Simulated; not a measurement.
# Geometry relaxation, with input and output: C2H6FS (charge −1)

C2H6FS, charge −1, SMILES [F-].CSC, computed with RKS PBE-D4/def2-SVPD.

Figures and captions count atoms from 1; the log counts them from 0 in places.

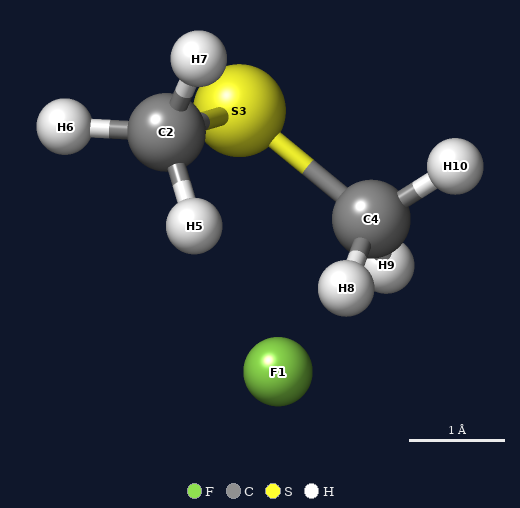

Fig. 1: The structure as given in the input (ball-and-stick view, seen at a tilt; atoms are numbered from 1 in the order of the input).

**Summary**

| quantity | value |
| --- | --- |
| outcome | converged |
| total energy | −15708.4979 eV |
| mean-field energy | −15708.3134 eV |
| dispersion energy | −0.1845 eV |
| SCF solution under orbital rotations | stable |
| largest force (length of the vector) at the end | 0.017 eV/Å |
| hardware | 4 threads of Arm Neoverse V1, 23 GiB of memory available, shared host |
| wall time | 8.5 s (CPU time 30 s) |
| peak memory | 0.17 GiB |

**Input file**
```yaml
crystal:
  periodic: [false, false, false]
  atoms:
    - {symbol: F, position_ang: [0.540000, 1.216000, -1.840600]}
    - {symbol: C, position_ang: [0.855700, 0.572900, 0.965000]}
    - {symbol: S, position_ang: [-0.010800, -1.022400, 1.006200]}
    - {symbol: C, position_ang: [-0.979600, -0.870300, -0.525500]}
    - {symbol: H, position_ang: [0.895600, 0.907400, -0.084600]}
    - {symbol: H, position_ang: [1.856800, 0.427000, 1.361400]}
    - {symbol: H, position_ang: [0.312900, 1.292900, 1.574700]}
    - {symbol: H, position_ang: [-0.470900, -0.137200, -1.170900]}
    - {symbol: H, position_ang: [-1.012500, -1.845800, -1.004600]}
    - {symbol: H, position_ang: [-1.987200, -0.540400, -0.281100]}
basis:
  gaussian: {orbitals: def2-SVPD}
total_charge: -1
hamiltonian: {xc: pbe, dispersion: d4}
relax: {f_tol: 0.03, max_steps: 250}
```

Launch command:
```bash
dft run in.yaml --threads 4 --pin off --events-out ev --progress --plain --max-ram 9574MiB
```

**The program's output**
```
Functional definition: PBE
  name "PBE"
  cite "Perdew, Burke & Ernzerhof, Phys. Rev. Lett. 77, 3865 (1996) doi:10.1103/PhysRevLett.77.3865"
  parent pbe
  parameter kappa = 0.804
  parameter beta = 0.06672455060314922
  exchange = pbe_x(kappa = kappa, mu = beta*pi^2/3)
  correlation = pbe_c(beta = beta)
1177 factors; their error is unknown
mean field evaluation 1: about -15702.8420 eV, gradient 4.7e1 eV
mean field evaluation 2: about -15691.7965 eV, gradient 8.0e1 eV
mean field evaluation 4: about -15708.1589 eV, gradient 8.5e0 eV
mean field evaluation 8: about -15708.2829 eV, gradient 1.8e-1 eV
mean field evaluation 16: about -15708.2408 eV, gradient 7.0e-4 eV
mean field -15708.24075793 eV, -577.2672004261 hartree, gradient 7.5e-5 eV, S^2 0.000000; 0 other end points of the search recorded, 0 dependent functions left out
the calculation of the forces begins
reference -15708.24080840 eV, -577.2672022808 hartree; 22, 22 occupied and 116, 116 virtual orbitals, 1177 factors
relax step   1: F+E_penalty+E_count = -15708.42596086 eV  Δ(F+E_penalty+E_count) = +0.000e0 eV  max|allowed force component| = 8.227e-1 eV/Å  Δτ_max = 0.0000 Å  (28 SCF iters, accepted)
these checks for a lower state are left out or cut short: starts, cluster_reference, orbital_swaps, neighbouring_geometries, increment
1177 factors; their error is unknown
mean field -15708.30296405 eV, -577.2694864588 hartree, gradient 1.2e-5 eV, S^2 0.000000; 0 other end points of the search recorded, 0 dependent functions left out
the calculation of the forces begins
reference -15708.30301467 eV, -577.2694883191 hartree; 22, 22 occupied and 116, 116 virtual orbitals, 1177 factors
relax step   2: F+E_penalty+E_count = -15708.48703570 eV  Δ(F+E_penalty+E_count) = -6.107e-2 eV  max|allowed force component| = 3.227e-1 eV/Å  Δτ_max = 0.0564 Å  (31 SCF iters, accepted)
these checks for a lower state are left out or cut short: starts, cluster_reference, orbital_swaps, neighbouring_geometries, increment
1177 factors; their error is unknown
mean field evaluation 32: about -15708.3120 eV, gradient 2.4e-5 eV
mean field -15708.31198755 eV, -577.2698180661 hartree, gradient 2.4e-5 eV, S^2 0.000000; 0 other end points of the search recorded, 0 dependent functions left out
the calculation of the forces begins
reference -15708.31203799 eV, -577.2698199199 hartree; 22, 22 occupied and 116, 116 virtual orbitals, 1177 factors
relax step   3: F+E_penalty+E_count = -15708.49610388 eV  Δ(F+E_penalty+E_count) = -9.068e-3 eV  max|allowed force component| = 7.424e-2 eV/Å  Δτ_max = 0.0293 Å  (31 SCF iters, accepted)
these checks for a lower state are left out or cut short: starts, cluster_reference, orbital_swaps, neighbouring_geometries, increment
1177 factors; their error is unknown
mean field -15708.31315473 eV, -577.2698609593 hartree, gradient 2.4e-5 eV, S^2 0.000000; 0 other end points of the search recorded, 0 dependent functions left out
the calculation of the forces begins
reference -15708.31320510 eV, -577.2698628105 hartree; 22, 22 occupied and 116, 116 virtual orbitals, 1177 factors
relax step   4: F+E_penalty+E_count = -15708.49764753 eV  Δ(F+E_penalty+E_count) = -1.544e-3 eV  max|allowed force component| = 3.174e-2 eV/Å  Δτ_max = 0.0246 Å  (32 SCF iters, accepted)
these checks for a lower state are left out or cut short: starts, cluster_reference, orbital_swaps, neighbouring_geometries, increment
1177 factors; their error is unknown
mean field -15708.31331325 eV, -577.2698667847 hartree, gradient 2.3e-5 eV, S^2 0.000000; 0 other end points of the search recorded, 0 dependent functions left out
the calculation of the forces begins
reference -15708.31336363 eV, -577.2698686362 hartree; 22, 22 occupied and 116, 116 virtual orbitals, 1177 factors
relax step   5: F+E_penalty+E_count = -15708.49783918 eV  Δ(F+E_penalty+E_count) = -1.916e-4 eV  max|allowed force component| = 1.320e-2 eV/Å  Δτ_max = 0.0047 Å  (31 SCF iters, accepted)
1177 factors; their error is unknown
mean field evaluation 64: about -15708.3133 eV, gradient 6.1e-4 eV
```

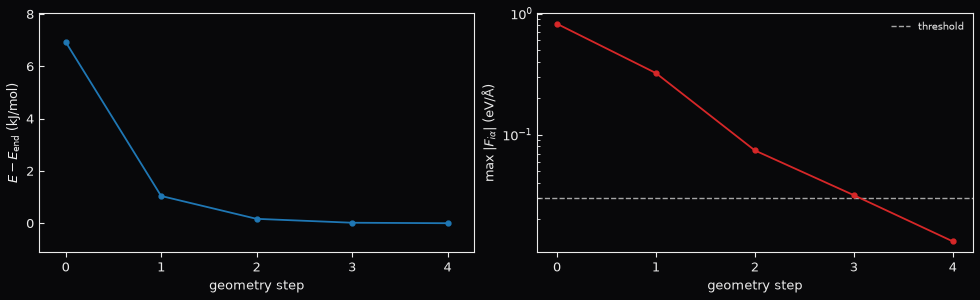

Fig. 2: Progress of the relaxation, step by step (the first geometry is step 0 here and step 1 in the log).

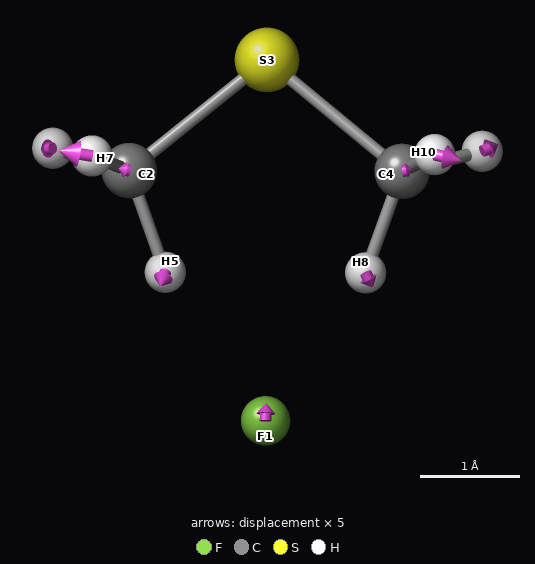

Fig. 3: The starting structure with the displacements as pink arrows, magnified 5 times (ball-and-stick view, seen at a tilt). The two geometries are laid on each other by the best rigid fit. The largest move after the best rigid fit is that of H7, 0.070 Å. By element the largest moves are H 0.070 Å, F 0.037 Å, C 0.024 Å, S 0.004 Å. Distances before and after: C2–H5 1.102 → 1.135 Å, C2–H6 1.087 → 1.108 Å, C2–S3 1.816 → 1.834 Å. The energy falls by 6.94 kJ/mol in 4 geometry steps. The largest force component goes from 0.82 to 0.013 eV/Å. (Atoms are counted from 1 in the order of the input.)

```
mean field -15708.31331325 eV, -577.2698667847 hartree, gradient 2.4e-5 eV, S^2 0.000000; 1 other end points of the search recorded, 0 dependent functions left out
the calculation of the forces begins
reference -15708.31336363 eV, -577.2698686362 hartree; 22, 22 occupied and 116, 116 virtual orbitals, 1177 factors
Total energy: -15708.49788956 eV, -577.2766498389 hartree
Atom 0 at     0.537058     1.190625    -1.814022 Å, force     0.000239     0.000634    -0.000309 eV/Å
Atom 1 at     0.864035     0.586279     0.982432 Å, force     0.009919     0.013200     0.000598 eV/Å
Atom 2 at    -0.008839    -1.026319     1.006069 Å, force    -0.006600    -0.006099     0.011675 eV/Å
Atom 3 at    -0.994398    -0.883845    -0.533984 Å, force    -0.004842    -0.001222    -0.013021 eV/Å
Atom 4 at     0.889660     0.942912    -0.095044 Å, force    -0.002355    -0.000518    -0.003054 eV/Å
Atom 5 at     1.891033     0.426449     1.366263 Å, force    -0.002763    -0.002226    -0.002535 eV/Å
Atom 6 at     0.347550     1.329652     1.623674 Å, force     0.000661    -0.005274     0.000913 eV/Å
Atom 7 at    -0.470739    -0.131334    -1.203863 Å, force     0.001076     0.002079     0.001085 eV/Å
Atom 8 at    -1.024839    -1.881199    -1.015609 Å, force     0.002134     0.002369     0.002448 eV/Å
Atom 9 at    -2.030522    -0.553119    -0.315916 Å, force     0.002531    -0.002942     0.002200 eV/Å
Dipole moment:    -0.291939    -0.615801     0.955919 e Å
```

**Trajectory as extended XYZ (Å, eV, eV/Å), 5 frames, from step=1 to step=5**
```
10
Properties=species:S:1:pos:R:3:forces:R:3 step=1 energy=-15708.42596
F     0.5400    1.2160   -1.8406   -0.0002  -0.0198   0.0185
C     0.8557    0.5729    0.9650   -0.2455  -0.3578   0.3087
S    -0.0108   -1.0224    1.0062    0.1110  -0.3917   0.1864
C    -0.9796   -0.8703   -0.5255    0.0139  -0.2400   0.5618
H     0.8956    0.9074   -0.0846    0.0403   0.3073  -0.8227
H     1.8568    0.4270    1.3614    0.6391  -0.0553   0.2763
H     0.3129    1.2929    1.5747   -0.2144   0.5457   0.3564
H    -0.4709   -0.1372   -1.1709    0.3877   0.6076  -0.5735
H    -1.0125   -1.8458   -1.0046   -0.0628  -0.5915  -0.3138
H    -1.9872   -0.5404   -0.2811   -0.6691   0.1955   0.0017
10
Properties=species:S:1:pos:R:3:forces:R:3 step=2 energy=-15708.48704
F     0.5422    1.2057   -1.8357   -0.0131  -0.0298   0.0456
C     0.8692    0.5865    0.9861   -0.1098  -0.0637   0.0160
S    -0.0009   -1.0199    0.9914    0.0163  -0.2042   0.1368
C    -0.9992   -0.8874   -0.5352    0.0415   0.0062   0.1500
H     0.9120    0.9454   -0.0759   -0.0052   0.0913  -0.3227
H     1.8848    0.4294    1.3820    0.1783  -0.0467   0.0822
H     0.3403    1.3232    1.6135   -0.0725   0.1384   0.1238
H    -0.4904   -0.1480   -1.2076    0.1640   0.2434  -0.1920
H    -1.0327   -1.8793   -1.0128   -0.0030  -0.1871  -0.0615
H    -2.0253   -0.5557   -0.3057   -0.1965   0.0523   0.0218
10
Properties=species:S:1:pos:R:3:forces:R:3 step=3 energy=-15708.49610
F     0.5418    1.2059   -1.8359   -0.0140  -0.0344   0.0517
C     0.8590    0.5816    0.9821    0.0742   0.0477   0.0551
S    -0.0050   -1.0336    1.0089   -0.0290   0.0313  -0.0151
C    -0.9919   -0.8819   -0.5279   -0.0445  -0.0662  -0.0485
H     0.8889    0.9397   -0.0931   -0.0058  -0.0076  -0.0319
H     1.8862    0.4215    1.3676   -0.0228   0.0293  -0.0070
H     0.3420    1.3286    1.6205    0.0104  -0.0385  -0.0096
H    -0.4698   -0.1333   -1.2006    0.0202   0.0253  -0.0025
H    -1.0224   -1.8797   -1.0101   -0.0204   0.0275   0.0014
H    -2.0287   -0.5489   -0.3117    0.0318  -0.0144   0.0064
10
Properties=species:S:1:pos:R:3:forces:R:3 step=4 energy=-15708.49765
F     0.5371    1.1921   -1.8160   -0.0003  -0.0019   0.0030
C     0.8635    0.5856    0.9827    0.0317   0.0294   0.0272
S    -0.0053   -1.0287    1.0041   -0.0143   0.0012   0.0082
C    -0.9943   -0.8838   -0.5332   -0.0261  -0.0253  -0.0248
H     0.8924    0.9436   -0.0934   -0.0096  -0.0042  -0.0239
H     1.8905    0.4273    1.3687   -0.0190   0.0013  -0.0047
H     0.3452    1.3301    1.6223    0.0050  -0.0244  -0.0047
H    -0.4719   -0.1338   -1.2054    0.0152   0.0190   0.0007
H    -1.0270   -1.8815   -1.0151   -0.0015   0.0152   0.0128
H    -2.0302   -0.5508   -0.3147    0.0189  -0.0102   0.0064
10
Properties=species:S:1:pos:R:3:forces:R:3 step=5 energy=-15708.49784
F     0.5371    1.1906   -1.8140    0.0002   0.0006  -0.0003
C     0.8640    0.5863    0.9824    0.0099   0.0132   0.0006
S    -0.0088   -1.0263    1.0061   -0.0066  -0.0061   0.0117
C    -0.9944   -0.8838   -0.5340   -0.0048  -0.0012  -0.0130
H     0.8897    0.9429   -0.0950   -0.0024  -0.0005  -0.0031
H     1.8910    0.4264    1.3663   -0.0028  -0.0022  -0.0025
H     0.3476    1.3297    1.6237    0.0007  -0.0053   0.0009
H    -0.4707   -0.1313   -1.2039    0.0011   0.0021   0.0011
H    -1.0248   -1.8812   -1.0156    0.0021   0.0024   0.0024
H    -2.0305   -0.5531   -0.3159    0.0025  -0.0029   0.0022
```
